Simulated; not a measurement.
**Run report: C2HBO, geometry relaxation**

C2HBO, computed with RKS PBE-D4/def2-SVP.

Figures and captions count atoms from 1; the log counts them from 0 in places.

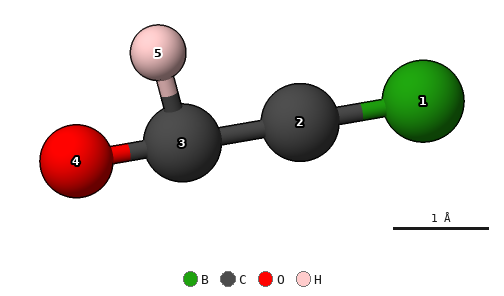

*The input geometry (ball-and-stick view, seen at a tilt; atoms are numbered from 1 in the order of the input).*

Bond lengths as drawn: B–C 1.34 Å, C–C 1.28 Å, C–H 1.06 Å and C–O 1.16 Å.

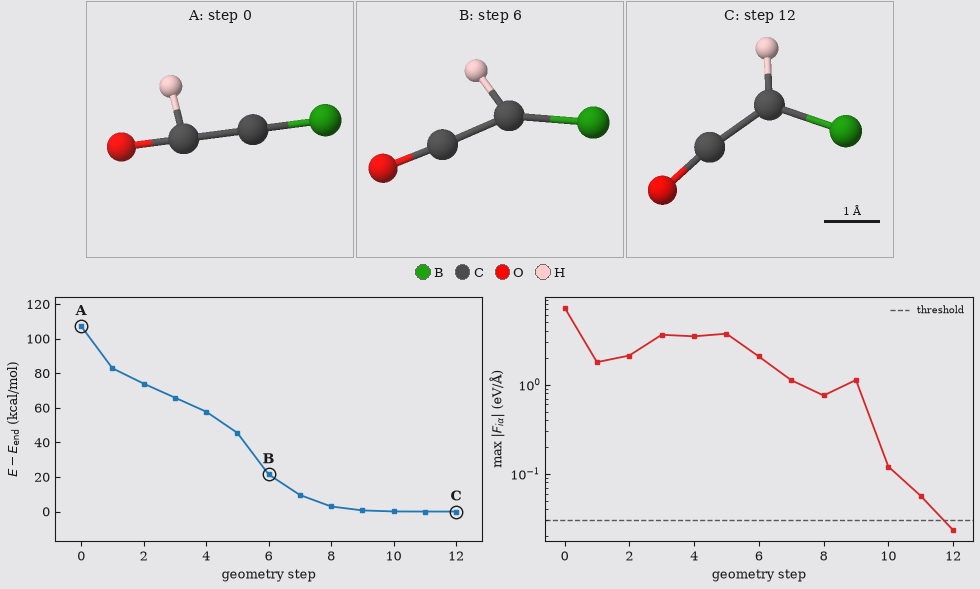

*Frames of the relaxation (ball-and-stick view, seen at a tilt) above the curves, on which the letters mark them (the first geometry is step 0 here and step 1 in the log).*

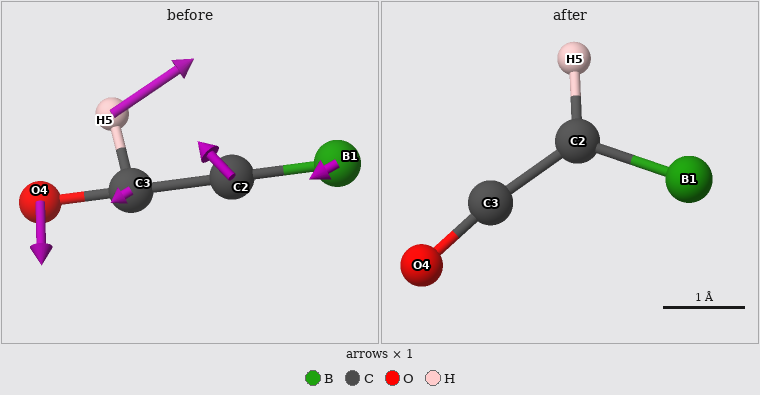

*Before (left) and after (right) the relaxation, at one scale (ball-and-stick view, seen at a tilt). The pink arrows give the displacements, at true length.*

H5 moves most after the best rigid fit: 1.24 Å. By element the largest moves are H 1.24 Å, O 0.84 Å, C 0.67 Å, B 0.41 Å. Distances before and after: C3–H5 1.060 → 2.132 Å, C2–H5 1.789 → 1.104 Å, B1–C2 1.341 → 1.538 Å, C2–C3 1.284 → 1.333 Å. New bonds form: C2–H5 (1.79 → 1.10 Å). Bonds break: C3–H5 (1.06 → 2.13 Å). Among the angles that change: B1–C2–C3 180.0° → 122.8°, C2–C3–O4 180.0° → 172.5°. After 12 geometry steps the energy has fallen by 107.3 kcal/mol. The largest force component goes from 7.3 to 0.023 eV/Å. (Atoms are counted from 1 in the order of the input.)

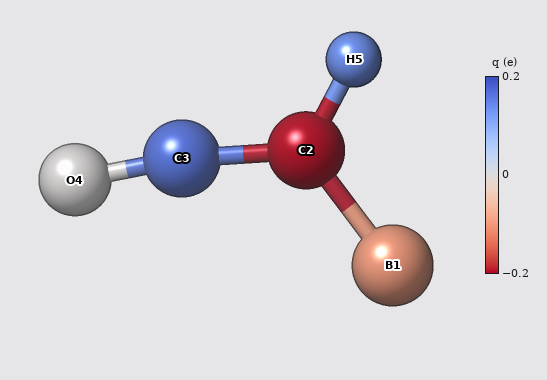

*Mulliken charges, as the colour of each atom (ball-and-stick view, seen on its broad side; atoms are numbered from 1 in the order of the input).*

By element: B −0.10, C −0.19 to +0.16, O 0.00 and H +0.13 e.

The input that produced these results follows, with the program's output.

**Input**
```yaml
crystal:
  periodic: [false, false, false]
  atoms:
    - {symbol: B, position_ang: [-0.720043, 1.025848, -0.398259]}
    - {symbol: C, position_ang: [0.014117, -0.020280, 0.008174]}
    - {symbol: C, position_ang: [0.717230, -1.021932, 0.396847]}
    - {symbol: O, position_ang: [1.349992, -1.923350, 0.746610]}
    - {symbol: H, position_ang: [0.332405, -1.125084, 1.379125]}
basis:
  gaussian: {orbitals: def2-SVP}
hamiltonian: {xc: pbe, dispersion: d4}
relax: {f_tol: 0.03, max_steps: 250}
```

Command:
```bash
dft run in.yaml --threads 2 --pin off --events-out ev --progress --plain --max-ram 4352MiB
```

**Log**
```
Functional definition: PBE
  name "PBE"
  cite "Perdew, Burke & Ernzerhof, Phys. Rev. Lett. 77, 3865 (1996) doi:10.1103/PhysRevLett.77.3865"
  parent pbe
  parameter kappa = 0.804
  parameter beta = 0.06672455060314922
  exchange = pbe_x(kappa = kappa, mu = beta*pi^2/3)
  correlation = pbe_c(beta = beta)
671 factors; their error is unknown
mean field evaluation 1: about -4777.6926 eV, gradient 7.5e1 eV
mean field evaluation 2: about -4658.4032 eV, gradient 1.9e2 eV
mean field evaluation 4: about -4784.1617 eV, gradient 6.6e1 eV
mean field evaluation 8: about -4787.6285 eV, gradient 3.8e1 eV
mean field evaluation 16: about -4795.5471 eV, gradient 2.1e-5 eV
mean field -4795.54705377 eV, -176.2331036876 hartree, gradient 2.1e-5 eV, S^2 0.000000; 1 other end points of the search recorded, 0 dependent functions left out
the calculation of the forces begins
reference -4795.54707871 eV, -176.2331046042 hartree; 13, 13 occupied and 48, 48 virtual orbitals, 671 factors
relax step   1: F+E_penalty+E_count = -4795.63023606 eV  Δ(F+E_penalty+E_count) = +0.000e0 eV  max|allowed force component| = 7.337e0 eV/Å  Δτ_max = 0.0000 Å  (83 SCF iters, accepted)
these checks for a lower state are left out or cut short: starts, cluster_reference, orbital_swaps, neighbouring_geometries, increment
671 factors; their error is unknown
mean field evaluation 32: about -4796.6048 eV, gradient 1.1e-5 eV
mean field -4796.60475353 eV, -176.2719734369 hartree, gradient 1.1e-5 eV, S^2 0.000000; 0 other end points of the search recorded, 0 dependent functions left out
the calculation of the forces begins
reference -4796.60477892 eV, -176.2719743700 hartree; 13, 13 occupied and 48, 48 virtual orbitals, 671 factors
relax step   2: F+E_penalty+E_count = -4796.68628307 eV  Δ(F+E_penalty+E_count) = -1.056e0 eV  max|allowed force component| = 1.792e0 eV/Å  Δτ_max = 0.0938 Å  (40 SCF iters, accepted)
these checks for a lower state are left out or cut short: starts, cluster_reference, orbital_swaps, neighbouring_geometries, increment
671 factors; their error is unknown
mean field -4796.99109003 eV, -176.2861710411 hartree, gradient 1.9e-5 eV, S^2 0.000000; 0 other end points of the search recorded, 0 dependent functions left out
the calculation of the forces begins
reference -4796.99111539 eV, -176.2861719732 hartree; 13, 13 occupied and 48, 48 virtual orbitals, 671 factors
relax step   3: F+E_penalty+E_count = -4797.07195926 eV  Δ(F+E_penalty+E_count) = -3.857e-1 eV  max|allowed force component| = 2.128e0 eV/Å  Δτ_max = 0.0967 Å  (40 SCF iters, accepted)
these checks for a lower state are left out or cut short: starts, cluster_reference, orbital_swaps, neighbouring_geometries, increment
671 factors; their error is unknown
mean field -4797.34258928 eV, -176.2990884003 hartree, gradient 2.3e-5 eV, S^2 0.000000; 0 other end points of the search recorded, 0 dependent functions left out
the calculation of the forces begins
reference -4797.34261436 eV, -176.2990893223 hartree; 13, 13 occupied and 48, 48 virtual orbitals, 671 factors
relax step   4: F+E_penalty+E_count = -4797.42330986 eV  Δ(F+E_penalty+E_count) = -3.514e-1 eV  max|allowed force component| = 3.638e0 eV/Å  Δτ_max = 0.1842 Å  (38 SCF iters, accepted)
these checks for a lower state are left out or cut short: starts, cluster_reference, orbital_swaps, neighbouring_geometries, increment
671 factors; their error is unknown
mean field -4797.69383723 eV, -176.3119965246 hartree, gradient 2.2e-5 eV, S^2 0.000000; 0 other end points of the search recorded, 0 dependent functions left out
the calculation of the forces begins
reference -4797.69386163 eV, -176.3119974210 hartree; 13, 13 occupied and 48, 48 virtual orbitals, 671 factors
relax step   5: F+E_penalty+E_count = -4797.77495778 eV  Δ(F+E_penalty+E_count) = -3.516e-1 eV  max|allowed force component| = 3.494e0 eV/Å  Δτ_max = 0.1487 Å  (38 SCF iters, accepted)
these checks for a lower state are left out or cut short: starts, cluster_reference, orbital_swaps, neighbouring_geometries, increment
671 factors; their error is unknown
mean field evaluation 64: about -4798.2274 eV, gradient 8.5e-6 eV
mean field -4798.22739846 eV, -176.3316045381 hartree, gradient 8.5e-6 eV, S^2 0.000000; 0 other end points of the search recorded, 0 dependent functions left out
the calculation of the forces begins
reference -4798.22742273 eV, -176.3316054299 hartree; 13, 13 occupied and 48, 48 virtual orbitals, 671 factors
relax step   6: F+E_penalty+E_count = -4798.30777496 eV  Δ(F+E_penalty+E_count) = -5.328e-1 eV  max|allowed force component| = 3.740e0 eV/Å  Δτ_max = 0.1393 Å  (37 SCF iters, accepted)
these checks for a lower state are left out or cut short: starts, cluster_reference, orbital_swaps, neighbouring_geometries, increment
671 factors; their error is unknown
mean field -4799.26659496 eV, -176.3697943049 hartree, gradient 1.4e-5 eV, S^2 0.000000; 0 other end points of the search recorded, 0 dependent functions left out
the calculation of the forces begins
reference -4799.26661956 eV, -176.3697952092 hartree; 13, 13 occupied and 48, 48 virtual orbitals, 671 factors
relax step   7: F+E_penalty+E_count = -4799.34894717 eV  Δ(F+E_penalty+E_count) = -1.041e0 eV  max|allowed force component| = 2.074e0 eV/Å  Δτ_max = 0.1938 Å  (37 SCF iters, accepted)
these checks for a lower state are left out or cut short: starts, cluster_reference, orbital_swaps, neighbouring_geometries, increment
671 factors; their error is unknown
mean field -4799.78226894 eV, -176.3887449741 hartree, gradient 8.5e-6 eV, S^2 0.000000; 0 other end points of the search recorded, 0 dependent functions left out
the calculation of the forces begins
reference -4799.78229376 eV, -176.3887458865 hartree; 13, 13 occupied and 48, 48 virtual orbitals, 671 factors
relax step   8: F+E_penalty+E_count = -4799.86515222 eV  Δ(F+E_penalty+E_count) = -5.162e-1 eV  max|allowed force component| = 1.125e0 eV/Å  Δτ_max = 0.1995 Å  (36 SCF iters, accepted)
these checks for a lower state are left out or cut short: starts, cluster_reference, orbital_swaps, neighbouring_geometries, increment
671 factors; their error is unknown
mean field -4800.07109595 eV, -176.3993591712 hartree, gradient 2.3e-5 eV, S^2 0.000000; 0 other end points of the search recorded, 0 dependent functions left out
the calculation of the forces begins
reference -4800.07111998 eV, -176.3993600542 hartree; 13, 13 occupied and 48, 48 virtual orbitals, 671 factors
relax step   9: F+E_penalty+E_count = -4800.15446785 eV  Δ(F+E_penalty+E_count) = -2.893e-1 eV  max|allowed force component| = 7.571e-1 eV/Å  Δτ_max = 0.1997 Å  (34 SCF iters, accepted)
these checks for a lower state are left out or cut short: starts, cluster_reference, orbital_swaps, neighbouring_geometries, increment
671 factors; their error is unknown
mean field evaluation 96: about -4800.1686 eV, gradient 1.5e-5 eV
mean field -4800.16860765 eV, -176.4029426600 hartree, gradient 1.5e-5 eV, S^2 0.000000; 0 other end points of the search recorded, 0 dependent functions left out
the calculation of the forces begins
reference -4800.16863158 eV, -176.4029435396 hartree; 13, 13 occupied and 48, 48 virtual orbitals, 671 factors
relax step  10: F+E_penalty+E_count = -4800.25296775 eV  Δ(F+E_penalty+E_count) = -9.850e-2 eV  max|allowed force component| = 1.130e0 eV/Å  Δτ_max = 0.1936 Å  (37 SCF iters, accepted)
these checks for a lower state are left out or cut short: starts, cluster_reference, orbital_swaps, neighbouring_geometries, increment
671 factors; their error is unknown
mean field -4800.19429676 eV, -176.4038867175 hartree, gradient 1.4e-5 eV, S^2 0.000000; 0 other end points of the search recorded, 0 dependent functions left out
the calculation of the forces begins
reference -4800.19432090 eV, -176.4038876045 hartree; 13, 13 occupied and 48, 48 virtual orbitals, 671 factors
relax step  11: F+E_penalty+E_count = -4800.27928683 eV  Δ(F+E_penalty+E_count) = -2.632e-2 eV  max|allowed force component| = 1.207e-1 eV/Å  Δτ_max = 0.0406 Å  (32 SCF iters, accepted)
these checks for a lower state are left out or cut short: starts, cluster_reference, orbital_swaps, neighbouring_geometries, increment
671 factors; their error is unknown
mean field -4800.19656558 eV, -176.4039700951 hartree, gradient 1.6e-5 eV, S^2 0.000000; 0 other end points of the search recorded, 0 dependent functions left out
the calculation of the forces begins
reference -4800.19658987 eV, -176.4039709877 hartree; 13, 13 occupied and 48, 48 virtual orbitals, 671 factors
relax step  12: F+E_penalty+E_count = -4800.28179707 eV  Δ(F+E_penalty+E_count) = -2.510e-3 eV  max|allowed force component| = 5.653e-2 eV/Å  Δτ_max = 0.0251 Å  (31 SCF iters, accepted)
these checks for a lower state are left out or cut short: starts, cluster_reference, orbital_swaps, neighbouring_geometries, increment
671 factors; their error is unknown
mean field -4800.19682314 eV, -176.4039795599 hartree, gradient 1.6e-5 eV, S^2 0.000000; 0 other end points of the search recorded, 0 dependent functions left out
the calculation of the forces begins
reference -4800.19684751 eV, -176.4039804556 hartree; 13, 13 occupied and 48, 48 virtual orbitals, 671 factors
relax step  13: F+E_penalty+E_count = -4800.28225296 eV  Δ(F+E_penalty+E_count) = -4.559e-4 eV  max|allowed force component| = 2.334e-2 eV/Å  Δτ_max = 0.0168 Å  (31 SCF iters, accepted)
671 factors; their error is unknown
mean field evaluation 128: about -4800.2206 eV, gradient 9.8e-2 eV
mean field -4800.19682314 eV, -176.4039795599 hartree, gradient 1.6e-5 eV, S^2 0.000000; 1 other end points of the search recorded, 0 dependent functions left out
the calculation of the forces begins
reference -4800.19684751 eV, -176.4039804556 hartree; 13, 13 occupied and 48, 48 virtual orbitals, 671 factors
Total energy: -4800.28227733 eV, -176.4071199438 hartree
Atom 0 at    -0.421866     0.724639    -0.457741 Å, force    -0.001800    -0.000231     0.004106 eV/Å
Atom 1 at    -0.011794    -0.313694     0.599667 Å, force    -0.017334     0.008497     0.020154 eV/Å
Atom 2 at     0.920300    -1.240600     0.379251 Å, force    -0.007190     0.008839    -0.001376 eV/Å
Atom 3 at     1.751016    -1.992575     0.047120 Å, force     0.023337    -0.022488    -0.006857 eV/Å
Atom 4 at    -0.543954    -0.242569     1.564200 Å, force     0.002987     0.005382    -0.016027 eV/Å
Dipole moment:     0.050031    -0.306100     0.457494 e Å
```

**Trajectory as extended XYZ (Å, eV, eV/Å), 13 frames, from step=1 to step=13**
```
5
Properties=species:S:1:pos:R:3:forces:R:3 step=1 energy=-4795.63024
B    -0.7200    1.0258   -0.3983   -3.1922   4.7349  -2.1087
C     0.0141   -0.0203    0.0082    2.2115  -3.2599   1.4235
C     0.7172   -1.0219    0.3968   -2.2179   4.5759  -3.8242
O     1.3500   -1.9233    0.7466    6.2618  -7.3365   0.5554
H     0.3324   -1.1251    1.3791   -3.0632   1.2857   3.9539
5
Properties=species:S:1:pos:R:3:forces:R:3 step=2 energy=-4796.68628
B    -0.7595    1.0960   -0.4457   -0.9466   1.5455  -0.8847
C     0.0068   -0.0140    0.0117    0.7129  -1.2570   0.8370
C     0.7250   -1.0312    0.3979    0.0716   0.0331  -0.2082
O     1.4159   -1.9877    0.7288    1.7917  -1.4302  -1.0686
H     0.3055   -1.1279    1.4398   -1.6296   1.1085   1.3245
5
Properties=species:S:1:pos:R:3:forces:R:3 step=3 energy=-4797.07196
B    -0.7643    1.1256   -0.4900    0.0763   0.0369  -0.2248
C    -0.0021   -0.0240    0.0484   -0.3227   0.1163   0.4514
C     0.7305   -1.0479    0.4172    1.2781  -2.1280   1.2703
O     1.4782   -2.0220    0.6633   -0.1348   0.8939  -1.3622
H     0.2514   -1.0965    1.4936   -0.8969   1.0810  -0.1347
5
Properties=species:S:1:pos:R:3:forces:R:3 step=4 energy=-4797.42331
B    -0.7378    1.1210   -0.5362    0.5168  -0.7636   0.3361
C    -0.0195   -0.0561    0.1432   -0.5286   0.2304   0.6666
C     0.7475   -1.0935    0.4657    3.0301  -3.6378   0.4297
O     1.5828   -2.0595    0.5167   -2.8105   3.3814  -0.4117
H     0.1206   -0.9766    1.5431   -0.2078   0.7897  -1.0206
5
Properties=species:S:1:pos:R:3:forces:R:3 step=5 energy=-4797.77496
B    -0.7146    1.0821   -0.5126    0.2974  -0.4945   0.2945
C    -0.0176   -0.0927    0.2063   -0.1614  -0.6584   1.5406
C     0.7736   -1.1287    0.4766    3.4936  -3.1902  -1.3470
O     1.6188   -2.0648    0.4522   -3.1590   3.3298   0.4012
H     0.0335   -0.8608    1.5101   -0.4706   1.0133  -0.8893
5
Properties=species:S:1:pos:R:3:forces:R:3 step=6 energy=-4798.30778
B    -0.7140    1.0522   -0.4591    0.1755  -0.3258   0.2362
C    -0.0040   -0.1295    0.2458   -0.0080  -1.2395   2.2907
C     0.8092   -1.1548    0.4511    3.7398  -2.9751  -2.2490
O     1.6358   -2.0791    0.4433   -2.9214   2.9984   0.5195
H    -0.0333   -0.7536    1.4513   -0.9859   1.5420  -0.7974
5
Properties=species:S:1:pos:R:3:forces:R:3 step=7 energy=-4799.34895
B    -0.6912    0.9966   -0.4041    0.4528  -0.7573   0.4563
C     0.0021   -0.1959    0.3551    0.0297   0.1570  -0.3491
C     0.8753   -1.1890    0.3775    0.8201   0.2094  -2.0744
O     1.6337   -2.0719    0.4346    0.4647  -0.6146   0.1700
H    -0.1262   -0.6046    1.3694   -1.7674   1.0056   1.7972
5
Properties=species:S:1:pos:R:3:forces:R:3 step=8 energy=-4799.86515
B    -0.6324    0.9443   -0.4297    0.5372  -0.9358   0.6114
C     0.0018   -0.2346    0.4278    0.0481   0.2387  -0.5395
C     0.9075   -1.2096    0.3493   -0.0557   0.5778  -0.9443
O     1.6844   -2.0724    0.3305    0.5954  -0.6153  -0.0980
H    -0.2675   -0.4925    1.4546   -1.1249   0.7347   0.9704
5
Properties=species:S:1:pos:R:3:forces:R:3 step=9 energy=-4800.15447
B    -0.5608    0.8733   -0.4370    0.4175  -0.7571   0.4968
C    -0.0012   -0.2763    0.4888    0.0250   0.0220  -0.0089
C     0.9233   -1.2380    0.3636    0.0707   0.2052  -0.5423
O     1.7398   -2.0605    0.2025   -0.0908   0.0990  -0.0005
H    -0.4074   -0.3633    1.5146   -0.4224   0.4309   0.0549
5
Properties=species:S:1:pos:R:3:forces:R:3 step=10 energy=-4800.25297
B    -0.4803    0.7736   -0.4274    0.2445  -0.4145   0.2577
C     0.0051   -0.3182    0.5741    0.1579  -0.0029  -0.3320
C     0.9457   -1.2564    0.3548   -1.1298   0.9708   0.5651
O     1.7675   -2.0353    0.0922    0.4824  -0.3884  -0.2895
H    -0.5444   -0.2286    1.5389    0.2450  -0.1650  -0.2013
5
Properties=species:S:1:pos:R:3:forces:R:3 step=11 energy=-4800.27929
B    -0.4525    0.7478   -0.4420    0.0634  -0.0819   0.0341
C     0.0003   -0.3102    0.5828   -0.1207   0.0953   0.0249
C     0.9283   -1.2419    0.3681   -0.1077   0.0692   0.1076
O     1.7540   -2.0134    0.0742    0.1009  -0.0637  -0.0895
H    -0.5364   -0.2471    1.5493    0.0641  -0.0188  -0.0771
5
Properties=species:S:1:pos:R:3:forces:R:3 step=12 energy=-4800.28180
B    -0.4338    0.7356   -0.4533    0.0255  -0.0471   0.0340
C    -0.0097   -0.3120    0.5928    0.0203  -0.0009  -0.0414
C     0.9226   -1.2408    0.3751    0.0120  -0.0175   0.0070
O     1.7530   -2.0011    0.0585   -0.0494   0.0565  -0.0013
H    -0.5383   -0.2464    1.5594   -0.0085   0.0089   0.0017
5
Properties=species:S:1:pos:R:3:forces:R:3 step=13 energy=-4800.28225
B    -0.4219    0.7246   -0.4577   -0.0018  -0.0002   0.0041
C    -0.0118   -0.3137    0.5997   -0.0173   0.0085   0.0202
C     0.9203   -1.2406    0.3793   -0.0072   0.0088  -0.0014
O     1.7510   -1.9926    0.0471    0.0233  -0.0225  -0.0069
H    -0.5440   -0.2426    1.5642    0.0030   0.0054  -0.0160
```

**Key numbers**

| quantity | value |
| --- | --- |
| outcome | converged |
| total energy | −4800.2823 eV |
| mean-field energy | −4800.1968 eV |
| dispersion energy | −0.0854 eV |
| SCF solution under orbital rotations | stable |
| largest force (length of the vector) at the end | 0.033 eV/Å |
| dipole moment | 2.65 D |
| hardware | 2 threads of Intel Xeon @ 3.00GHz, 11 GiB of memory available, shared host |
| wall time | 9.5 s (CPU time 16 s) |
| peak memory | 0.15 GiB |
